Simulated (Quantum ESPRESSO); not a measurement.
# Bands by layer and vacuum level of the (110) face of CsCl-type AlCo (8-atom slab), part 4 of 5

Aim: the bands that angle-resolved photoemission would see on the (110) face of CsCl-type AlCo (8-atom slab), and the vacuum level.

Quantum ESPRESSO 7.5; DFT, PBEsol, plane waves, ultrasoft GBRV pseudopotentials, scalar-relativistic.

So far: The starting structure; Relaxation; Self-consistent run; Planar potential and vacuum level; Projected DOS and spectra.

**5. Projected DOS and spectra (continued)**

The intensity has structure finer than the step of the table below, so its rows give means over 2 eV, whole bins alone (the curve runs from -12.2 to 1.47 eV). Peaks (eV: height): Al K-beta -2.9: 100.0; Al K-beta, E along x -3.0: 114; Al K-beta, E along y -3.1: 103; Al K-beta, E along z -1.9: 105; Al L2,3 -5.2: 100.0.

Shapes are the site's partial DOS without matrix elements, which overweights lines from ligand s bands. The intensity by emission energy less the core level's binding energy, zero at the Fermi level; means over each step; values in % of the unpolarised maximum:

```
emission energy less the core level's binding energy (eV)  Al K-beta  Al K-beta, E along x  Al K-beta, E along y  Al K-beta, E along z  Al L2,3  Co L-alpha
                                                      -10       7.73                  8.40                  7.89                  6.90     20.2       0.345
                                                       -8       22.6                  25.0                  22.5                  20.3     42.4       0.842
                                                       -6       36.9                  43.9                  34.5                  32.4     82.7        3.44
                                                       -4       71.2                  83.1                  74.8                  55.6     57.0        13.9
                                                       -2       85.1                  77.9                  81.8                  95.4     24.8        62.4
                                                        0       29.1                  21.7                  33.5                  31.0     4.55        47.9
```

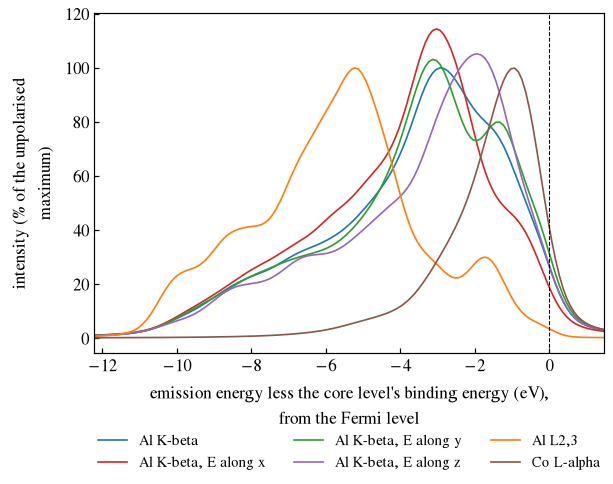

Intensity against emission energy less the core level's binding energy.

The spectra weight each projected shell by its atomic cross section (Dirac–Hartree–Slater) and angular factor, for unpolarised light with the analyser at 45° from the beam. Broadening, on top of any smearing of the DOS itself: a Gaussian of 0.3 eV and a Lorentzian of 0.2 eV plus 0.03 times the binding energy (full widths), Fermi edge at 300 K. Each atom is damped by exp[−depth/(λ cos θ)], θ = 0° from the normal, λ from the universal curve. Curves are cut 10 eV under the photon energy, above any shell that the free atom's threshold puts out of reach, or at the lower edge of the window: 11.2 eV at 21.2 eV, 12.3 eV at 40.8 eV, 12.3 eV at 600 eV, 12.3 eV at 1486.7 eV and 12.3 eV at 8047.8 eV. Dipole terms alone, which is rough above 3 keV; no background, satellites or final-state effects.

How the area divides among the shells (%):

```
shell  21.2 eV  40.8 eV  600 eV  1486.7 eV  8047.8 eV
Al 3s      1.2      0.7     1.4        3.9       18.7
Al 3p      1.9      1.4     1.0        1.3        1.4
Co 4s      0.3      0.2     0.8        3.0       29.2
Co 4p      1.5      0.1     0.9        2.2        6.9
Co 3d     95.2     97.5    95.9       89.5       43.8
```

At the Fermi level the DOS is 5.31 states/eV a cell, and on the broadened curves Co 3d holds 75 % of the total there.

**6. Bands by layer**

The bands are solved at chosen points on the fixed potential, and their plane-wave coefficients give each state's share by layer.

bands.in

```
&control
  calculation = 'bands'
  prefix = 'pes'
  outdir = './tmp'
  pseudo_dir = './pp'
  verbosity = 'high'
/
&system
  ibrav = 0
  nat = 8
  ntyp = 2
  ecutwfc = 40.0
  ecutrho = 200.0
  occupations = 'smearing'
  nbnd = 50
  smearing = 'fd'
  degauss = 0.00367
  nspin = 2
  starting_magnetization(2) = 0.118
/
&electrons
  conv_thr = 4.8e-08
  mixing_beta = 0.3
  electron_maxstep = 120
  mixing_mode = 'local-TF'
  diago_full_acc = .true.
/
ATOMIC_SPECIES
Al 26.9815 al_pbesol_v1.uspp.F.UPF
Co 58.9332 co_pbesol_v1.2.uspp.F.UPF
CELL_PARAMETERS angstrom
 2.819403250 0.000000000 0.000000000
 0.000000000 3.987239550 0.000000000
 0.000000000 0.000000000 21.980857160
ATOMIC_POSITIONS crystal
Al 1.000000000 0.000000000 0.641011410
Co 0.500000000 0.500000000 0.632334250
Al 1.000000000 0.500000000 0.545348980
Co 0.500000000 0.000000000 0.545348980
Al 1.000000000 0.000000000 0.454651020
Co 0.500000000 0.500000000 0.454651020
Al 1.000000000 0.500000000 0.358988590
Co 0.500000000 0.000000000 0.367665750
K_POINTS crystal
48
 0.50000000 0.00000000 0.00000000 1
 0.46428571 0.00000000 0.00000000 1
 0.42857143 0.00000000 0.00000000 1
 0.39285714 0.00000000 0.00000000 1
 0.35714286 0.00000000 0.00000000 1
 0.32142857 0.00000000 0.00000000 1
 ! [... 40 more points ...]
 0.50000000 0.10000000 0.00000000 1
 0.50000000 0.05000000 0.00000000 1
```

Started as:

```
OMP_NUM_THREADS=1 mpirun -n 4 pw.x -nk 4 -in bands.in > bands.out
```

The program printed:

```text
[banner, memory and clock lines left out]
Program PWSCF v.7.5 starts

          URL

     Atomic positions and unit cell read from directory:
     ./tmp/pes.save/

     Message from routine setup:
     using ibrav=0 with symmetry is DISCOURAGED, use correct ibrav instead

     G-vector sticks info

     bravais-lattice index     =            0
     lattice parameter (alat)  =       5.3279  a.u.
     unit-cell volume          =    1667.5188 (a.u.)^3
     number of atoms/cell      =            8
     number of atomic types    =            2
     number of electrons       =        80.00
     number of Kohn-Sham states=           50
     kinetic-energy cutoff     =      40.0000  Ry
     charge density cutoff     =     200.0000  Ry
     Exchange-correlation= SLA  PW   PSX  PSC
                           (   1   4  10   8   0   0   0)

     celldm(1)=   5.327900  celldm(2)=   0.000000  celldm(3)=   0.000000
     celldm(4)=   0.000000  celldm(5)=   0.000000  celldm(6)=   0.000000

     crystal axes: (cart. coord. in units of alat)
               a(1) = (   1.000000   0.000000   0.000000 )
               a(2) = (   0.000000   1.414214   0.000000 )
               a(3) = (   0.000000   0.000000   7.796280 )

     reciprocal axes: (cart. coord. in units 2 pi/alat)
               b(1) = (  1.000000  0.000000  0.000000 )
               b(2) = (  0.000000  0.707107  0.000000 )
               b(3) = (  0.000000  0.000000  0.128266 )

     PseudoPot. # 1 for Al read from file:
     ./pp/al_pbesol_v1.uspp.F.UPF
     Pseudo is Ultrasoft + core correction, Zval =  3.0
     Generated by new atomic code, or converted to UPF format
     Using radial grid of  893 points,  3 beta functions with:
                l(1) =   0
                l(2) =   1
                l(3) =   2
     Q(r) pseudized with  8 coefficients,  rinner =    0.900   0.900   0.900
                                                       0.900   0.900

     PseudoPot. # 2 for Co read from file:
     ./pp/co_pbesol_v1.2.uspp.F.UPF
     Pseudo is Ultrasoft + core correction, Zval = 17.0
     Generated by new atomic code, or converted to UPF format
     Using radial grid of  863 points,  6 beta functions with:
                l(1) =   0
                l(2) =   0
                l(3) =   1
                l(4) =   1
                l(5) =   2
                l(6) =   2
     Q(r) pseudized with  8 coefficients,  rinner =    1.200   1.200   1.200
                                                       1.200   1.200

     atomic species   valence    mass     pseudopotential
     Al                3.00    26.98150     Al( 1.00)
     Co               17.00    58.93320     Co( 1.00)

     Starting magnetic structure
     atomic species   magnetization
     Al              0.000
     Co              0.118

      8 Sym. Ops., with inversion, found ( 4 have fractional translation)

                                    s                        frac. trans.

      isym =  1     identity

 cryst.   s( 1) = (     1          0          0      )
                  (     0          1          0      )
                  (     0          0          1      )

 cart.    s( 1) = (  1.0000000  0.0000000  0.0000000 )
                  (  0.0000000  1.0000000  0.0000000 )
                  (  0.0000000  0.0000000  1.0000000 )

      isym =  2     180 deg rotation - cart. axis [0,0,1]

 cryst.   s( 2) = (    -1          0          0      )
                  (     0         -1          0      )
                  (     0          0          1      )

 cart.    s( 2) = ( -1.0000000  0.0000000  0.0000000 )
                  (  0.0000000 -1.0000000  0.0000000 )
                  (  0.0000000  0.0000000  1.0000000 )

      isym =  3     180 deg rotation - cart. axis [0,1,0]

 cryst.   s( 3) = (    -1          0          0      )    f =( -0.0000000 )
                  (     0          1          0      )       ( -0.5000000 )
                  (     0          0         -1      )       (  0.0000000 )

 cart.    s( 3) = ( -1.0000000  0.0000000  0.0000000 )    f =( -0.0000000 )
                  (  0.0000000  1.0000000  0.0000000 )       ( -0.7071070 )
                  (  0.0000000  0.0000000 -1.0000000 )       (  0.0000000 )

      isym =  4     180 deg rotation - cart. axis [1,0,0]

 cryst.   s( 4) = (     1          0          0      )    f =(  0.0000000 )
                  (     0         -1          0      )       (  0.5000000 )
                  (     0          0         -1      )       (  0.0000000 )

 cart.    s( 4) = (  1.0000000  0.0000000  0.0000000 )    f =(  0.0000000 )
                  (  0.0000000 -1.0000000  0.0000000 )       (  0.7071070 )
                  (  0.0000000  0.0000000 -1.0000000 )       (  0.0000000 )

      isym =  5     inversion

 cryst.   s( 5) = (    -1          0          0      )    f =( -0.0000000 )
                  (     0         -1          0      )       (  0.5000000 )
                  (     0          0         -1      )       (  0.0000000 )

 cart.    s( 5) = ( -1.0000000  0.0000000  0.0000000 )    f =( -0.0000000 )
                  (  0.0000000 -1.0000000  0.0000000 )       (  0.7071070 )
                  (  0.0000000  0.0000000 -1.0000000 )       (  0.0000000 )

      isym =  6     inv. 180 deg rotation - cart. axis [0,0,1]

 cryst.   s( 6) = (     1          0          0      )    f =(  0.0000000 )
[...]
number of k points=    48  Fermi-Dirac smearing, width (Ry)=  0.0037
                       cart. coord. in units 2pi/alat
        k(    1) = (   0.5000000   0.0000000   0.0000000), wk =   0.0208333
        k(    2) = (   0.4642857   0.0000000   0.0000000), wk =   0.0208333
        k(    3) = (   0.4285714   0.0000000   0.0000000), wk =   0.0208333
        k(    4) = (   0.3928571   0.0000000   0.0000000), wk =   0.0208333
        k(    5) = (   0.3571429   0.0000000   0.0000000), wk =   0.0208333
        k(    6) = (   0.3214286   0.0000000   0.0000000), wk =   0.0208333
        k(    7) = (   0.2857143   0.0000000   0.0000000), wk =   0.0208333
        k(    8) = (   0.2500000   0.0000000   0.0000000), wk =   0.0208333
        k(    9) = (   0.2142857   0.0000000   0.0000000), wk =   0.0208333
        k(   10) = (   0.1785714   0.0000000   0.0000000), wk =   0.0208333
[...]
cryst. coord.
[...]
k(   44) = (   0.5000000   0.2500000   0.0000000), wk =   0.0208333
        k(   45) = (   0.5000000   0.2000000   0.0000000), wk =   0.0208333
        k(   46) = (   0.5000000   0.1500000   0.0000000), wk =   0.0208333
        k(   47) = (   0.5000000   0.1000000   0.0000000), wk =   0.0208333
        k(   48) = (   0.5000000   0.0500000   0.0000000), wk =   0.0208333

     Dense  grid:    79421 G-vectors     FFT dimensions: (  24,  36, 192)

     Smooth grid:    57161 G-vectors     FFT dimensions: (  24,  32, 180)

     Dynamical RAM for                 wfc:       5.44 MB

     Dynamical RAM for     wfc (w. buffer):       5.44 MB

     Dynamical RAM for           str. fact:       2.42 MB

     Dynamical RAM for           local pot:       0.00 MB

     Dynamical RAM for          nlocal pot:      11.74 MB

     Dynamical RAM for                qrad:       2.27 MB

     Dynamical RAM for          rho,v,vnew:      14.86 MB

     Dynamical RAM for           G-vectors:       4.98 MB

     Dynamical RAM for          h,s,v(r/c):       0.46 MB

     Dynamical RAM for          <psi|beta>:       0.08 MB

     Dynamical RAM for                 psi:      10.87 MB

     Dynamical RAM for                hpsi:      10.87 MB

     Dynamical RAM for                spsi:      10.87 MB

     Dynamical RAM for      wfcinit/wfcrot:      10.93 MB

     Dynamical RAM for           addusdens:      59.68 MB

     Check: negative core charge=   -0.000014
     Generating pointlists ...
     new r_m :   0.3476 (alat units)  1.8517 (a.u.) for type    1
     new r_m :   0.3476 (alat units)  1.8517 (a.u.) for type    2

     The potential is recalculated from file :
     ./tmp/pes.save/charge-density

     negative rho (up, down):  1.111E-04 1.111E-04
     Starting wfcs are   68 randomized atomic wfcs

     Band Structure Calculation
     Davidson diagonalization with overlap

     Computing kpt #:     1  of    24 on this pool

     Computing kpt #:     2  of    24 on this pool

     Computing kpt #:     3  of    24 on this pool

     Computing kpt #:     4  of    24 on this pool

     Computing kpt #:     5  of    24 on this pool

     Computing kpt #:     6  of    24 on this pool

     Computing kpt #:     7  of    24 on this pool

     Computing kpt #:     8  of    24 on this pool

     Computing kpt #:     9  of    24 on this pool

     Computing kpt #:    10  of    24 on this pool

[...]
Computing kpt #:    20  of    24 on this pool

     Computing kpt #:    21  of    24 on this pool

     Computing kpt #:    22  of    24 on this pool

     Computing kpt #:    23  of    24 on this pool

     Computing kpt #:    24  of    24 on this pool

     ethr =  6.00E-11,  avg # of iterations = 37.7

     End of band structure calculation

 ------ SPIN UP ------------

          k = 0.5000 0.0000 0.0000 (  7134 PWs)   bands (ev):

   -91.9716 -91.9680 -91.7253 -91.7253 -55.4636 -55.4583 -55.4500 -55.4313
   -55.4284 -55.4098 -55.3262 -55.3262 -55.1482 -55.1481 -55.1037 -55.1036
    -3.9975  -3.8308  -3.0409  -2.5049  -2.0832  -1.3709  -1.3204  -1.2892
    -0.6373   0.1829   0.2062   0.2328   0.2887   0.6787   0.7247   1.1575
     1.3436   1.4880   1.5313   1.8987   2.1826   2.2316   2.3065   2.7720
     2.9619   3.2125   3.8666   4.3682   5.6126   5.7492   6.9044   6.9383
     7.5681   8.3098

          k = 0.4643 0.0000 0.0000 (  7130 PWs)   bands (ev):

   -91.9716 -91.9681 -91.7253 -91.7253 -55.4630 -55.4577 -55.4500 -55.4314
   -55.4284 -55.4099 -55.3256 -55.3256 -55.1482 -55.1482 -55.1037 -55.1036
    -4.4547  -3.3674  -3.3100  -2.2448  -2.1744  -1.4072  -1.3114  -1.2386
    -0.6305   0.1357   0.2531   0.2563   0.3122   0.6781   0.7333   1.1507
[...]
7.3681   8.3271

          k = 0.4286 0.0000 0.0000 (  7118 PWs)   bands (ev):

[...]
7.5777   8.0773

          k = 0.3929 0.0000 0.0000 (  7116 PWs)   bands (ev):

[...]
7.8079   7.8829

          k = 0.3571 0.0000 0.0000 (  7119 PWs)   bands (ev):

[...]
7.5503   7.6917

          k = 0.3214 0.0000 0.0000 (  7119 PWs)   bands (ev):

[...]
7.2939   7.6674

          k = 0.2857 0.0000 0.0000 (  7147 PWs)   bands (ev):

[...]
7.0714   7.6050

          k = 0.2500 0.0000 0.0000 (  7127 PWs)   bands (ev):

[...]
6.8719   7.3897

          k = 0.2143 0.0000 0.0000 (  7157 PWs)   bands (ev):

[...]
k = 0.1786 0.0000 0.0000 (  7157 PWs)   bands (ev):

[...]
------ SPIN DOWN ----------

[...]
7.7183   7.9355

          k = 0.0000 0.2121 0.0000 (  7135 PWs)   bands (ev):

[...]
7.9361   8.1385

          k = 0.0000 0.2475 0.0000 (  7147 PWs)   bands (ev):

[...]
8.1449   8.3891

          k = 0.0000 0.2828 0.0000 (  7143 PWs)   bands (ev):

[...]
8.1529   8.6910

          k = 0.0000 0.3182 0.0000 (  7120 PWs)   bands (ev):

[...]
2.0324   2.0341   3.2506   3.5615   4.0647   4.8193   7.2676   7.7483
     8.1755   8.9992

          k = 0.0000 0.3536 0.0000 (  7116 PWs)   bands (ev):

   -91.9732 -91.9732 -91.7301 -91.7301 -55.4514 -55.4514 -55.4185 -55.4185
   -55.4126 -55.4126 -55.2807 -55.2807 -55.1541 -55.1541 -55.1090 -55.1090
    -5.9570  -5.9570  -4.5842  -4.5842  -2.8171  -2.8171  -1.0121  -1.0121
     0.1160   0.1160   0.1337   0.1337   0.8101   0.8101   0.8901   0.8901
[... further rows ...]
```

Run time: 1.9 min. Hardware: 4 MPI ranks of Arm Neoverse V1, shared host; 7.7 min of CPU time.

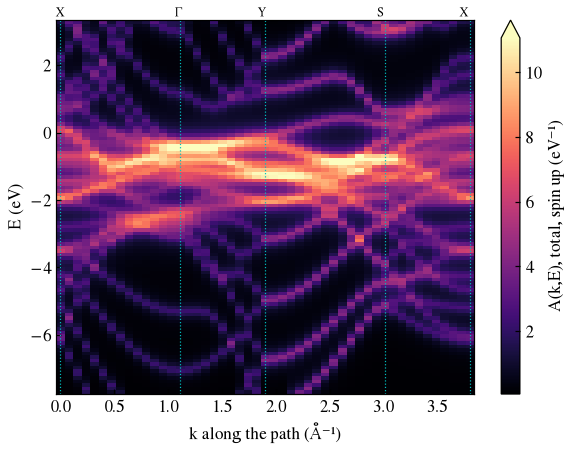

A(k,E), total, spin up over k along the path and E. Zero: Fermi level.

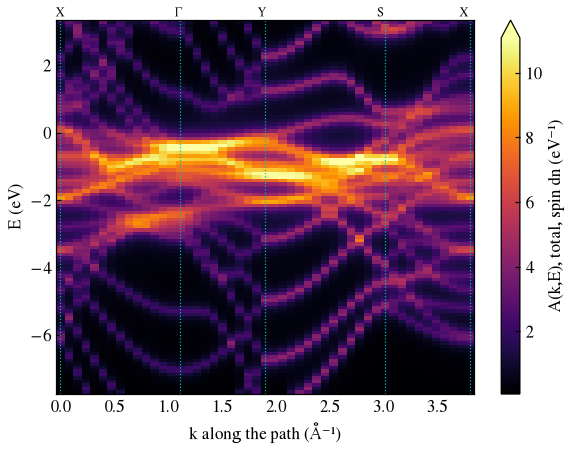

A(k,E), total, spin dn over k along the path and E. Zero: Fermi level.

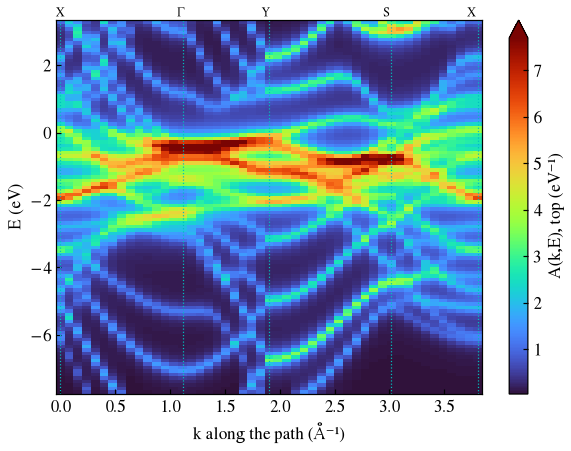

A(k,E), top over k along the path and E. Zero: Fermi level.

(Part 4 of 5 ends here.)

[Logs are printed without paths, hosts, clocks, repeated set-up lines and the standing remarks that a program may print on its own settings, such as how far it seeks lower states.]

[Hosts, paths, dates, database ids (printed as entryN), source tags and the programs' standing remarks are cut or masked in the printed files.]

[Maps of the electrostatic potential energy from the unnamed code leave out the sawtooth potential of an applied field or a dipole correction, so their vacuum need not be flat; work functions include it.]
